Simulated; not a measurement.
# Band structure of MnS by spin

MnS (space group R3̄m, No. 166); a = 3.660 Å and c = 8.913 Å. A PBE+U calculation by the program (a plane-wave cutoff of 420 eV and 14 × 14 × 14 k-points). The cell of 2 atoms carries a moment of 5.00 μB. Zero is the Fermi level, the same for both spins.

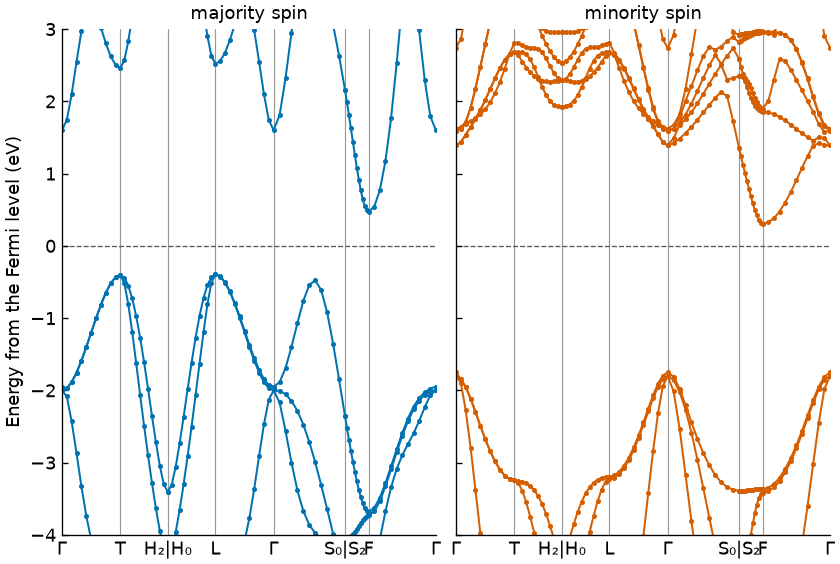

The majority spin has a gap of 0.86 eV at the Fermi level on these lines, from −0.40 to 0.47 eV. The minority spin has a gap of 2.06 eV at the Fermi level on these lines, from −1.75 to 0.31 eV. The bands are those of this one magnetic state; whether another order of the moments lies lower isn't tested here. Whether MnS takes this structure at room conditions isn't tested here.

Cost of the run (SCF, bands and DOS, PBE+U, spin-polarised, MnS, 2 atoms, k-mesh 14×14×14, cutoff 420 eV, dense mesh 22×22×22): 40 s of wall time on 2 threads of Arm Neoverse V1, shared host.
